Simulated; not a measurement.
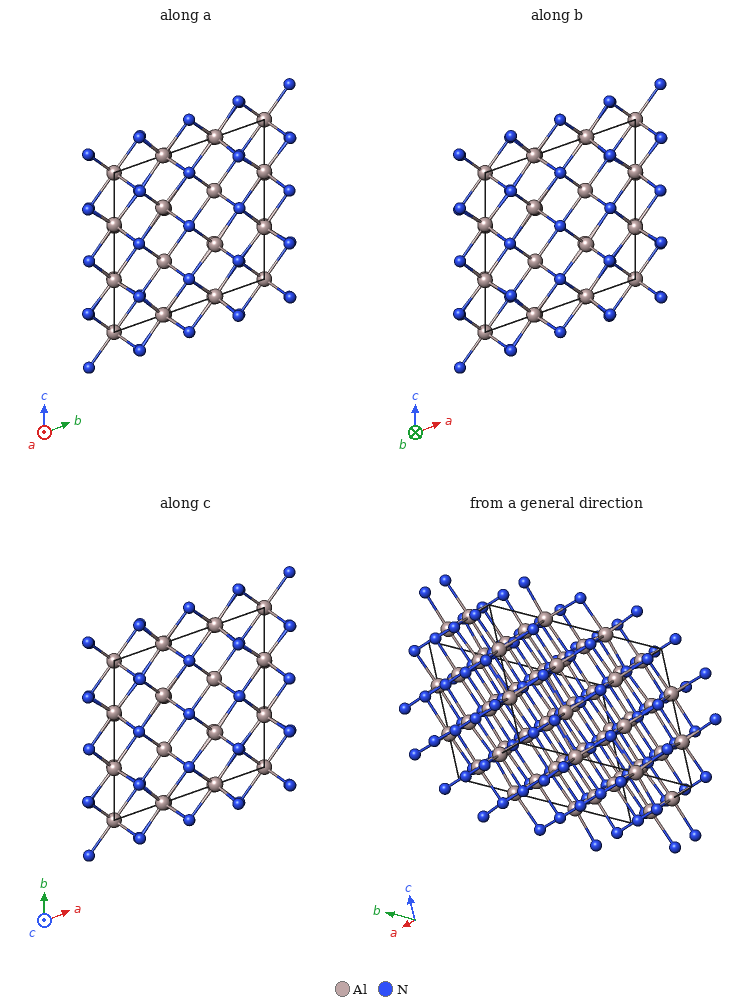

View along the a axis, along the b axis, along the c axis and from a general direction, drawn as a ball-and-stick model. The frame is the simulation cell; atoms at its boundary are shown with their periodic copies. A few atoms beyond the faces are included.

The cell is given by a = 8.35 Å, b = 8.35 Å, c = 8.35 Å, α = 60.00°, β = 60.00°, γ = 60.00°.

The composition is Al₂₆N₂₇.

Q: To which lattice type does it belong?

A: Face-centred cubic.

Q: What surrounds each Al atom?

A: Six N in an octahedral arrangement at about 1.9 to 2.0 Å.

Q: Describe the bonded network.

A: The bonds build a three-dimensional framework.

It goes back to an entry, possibly a prediction, of the Crystallography Open Database, repeated into a supercell with a point defect put in. Earlier steps of the study may have refined or changed the cell and positions. An electronic-structure calculation with the program was run on it.

At this level of theory the cell isn't at rest (compressed, at 20 GPa), so its distances can differ from those at equilibrium, the more so the softer the solid.

Cost: the run behind this (53 atoms in its input) took 3.3 min on one thread of Intel Xeon Platinum 8375C (Ice Lake). Launch command: `dft run input.yaml --threads 1 --pin off --max-ram 3072MiB --backend cpu --events-out ev --progress --plain --runs-dir out`. The host was shared, and the program was a development build.
